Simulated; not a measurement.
```
Ba La Mg O Ru
1.0
     5.56649    0.00000    0.00000
     0.00000    5.56649    0.00000
     0.00000    0.00000    8.03297
Ba La Mg O Ru
2 2 2 12 2
Direct
  0.00000 0.00000 0.00000
  0.50000 0.50000 0.50000
  0.00000 0.00000 0.50000
  0.50000 0.50000 0.00000
  0.50000 0.00000 0.25000
  0.00000 0.50000 0.75000
  0.00000 0.50000 0.49278
  0.50000 0.00000 0.99278
  0.28870 0.30278 0.23399
  0.78870 0.80278 0.73399
  0.19722 0.78870 0.26601
  0.69722 0.28870 0.76601
  0.00000 0.50000 0.00722
  0.50000 0.00000 0.50722
  0.80278 0.21130 0.26601
  0.30278 0.71130 0.76601
  0.21130 0.19722 0.73399
  0.71130 0.69722 0.23399
  0.00000 0.50000 0.25000
  0.50000 0.00000 0.75000
```

Space group I-4; a structure from a database of computed crystals, not necessarily the ambient phase; spin-polarised.

Computed with DFT PBEsol, scalar-relativistic, plane waves, PAW.

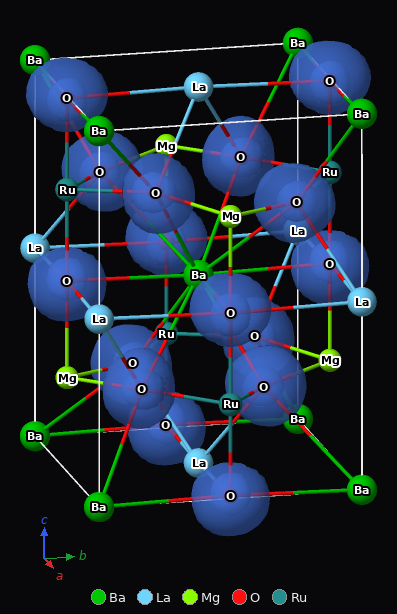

BaLaMgRuO₆. Isosurface of the electron localisation function at 0.75 (blue), seen slightly off an axis. Only the valence region is drawn (cores and ρ < 0.01 e/Å³ removed). Sticks mark near contacts.

Question: What do the ELF domains correspond to?

Answer: At this value the surface marks out twelve regions wrapped around O (the valence shell of each), counted in one cell of 20 atoms. Regions shared between cells count once. Along the contacts the grid gives the following. Ru–O (1.95 Å): the ELF peaks at about 0.80 in the valence shell of O, 0.6 Å from its nucleus, and is about 0.20 at the midpoint: no shared electron pair shows on this line. Mg–O (2.06 Å): the ELF peaks at about 0.85 in the valence shell of O, 0.6 Å from its nucleus, and is about 0.30 at the midpoint; an ionic contact with no shared pair.

Timing: the PBEsol cell relaxation behind this (10 atoms in its input) took 67 s (wall time) on 8 threads of Arm Neoverse V2, with a peak memory of 1.2 GiB. Command: `dft run input.yaml --threads 8 --pin off --max-ram 14336MiB --backend cpu --events-out ev --progress --plain --runs-dir out`. The host was shared, so the time is rough. The program was a development build.
